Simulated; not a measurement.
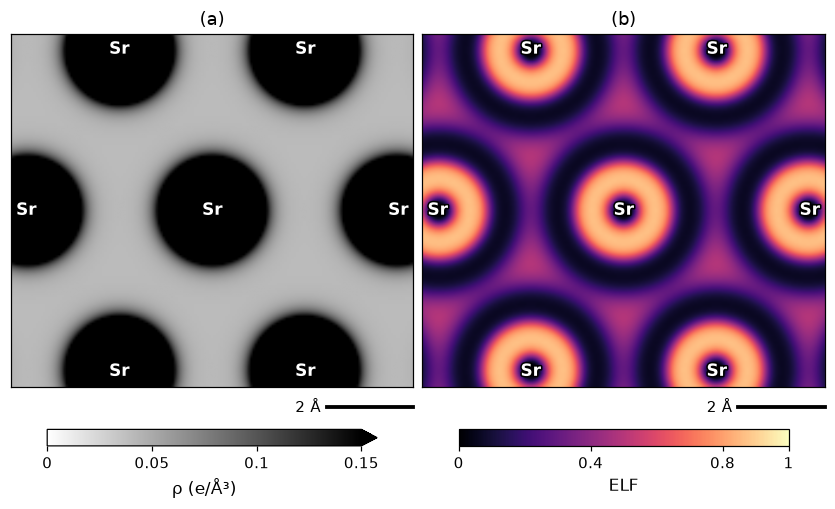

Figure. Sr. (a) valence electron density; (b) electron localisation function on the (111) plane of the conventional cell.

Space group Fm-3m.

Level of theory: DFT PBE, scalar-relativistic, plane waves, PAW.

Interpret the plot.

Atoms in the plane: Sr.
Sr–Sr (4.30 Å): ρ at the midpoint is about 0.04 e/Å³; the ELF is about 0.30 at the midpoint (no localised pair shows between them).
Between the atoms the lowest density in this plane is 0.04 e/Å³.
The features right at Sr lie inside the PAW spheres, where the map follows smoothed inner orbitals and isn't to be read closely.

Metal or insulator at this level of theory?

It is metallic or semimetallic at this level of theory: no gap opens.

The PBE single point behind this took 1.9 s on one thread (processor not recorded). Command: `dft run input.yaml --threads 1 --pin off --max-ram 2560MiB --backend cpu --events-out ev --progress --plain --runs-dir out`. The program was a development build.
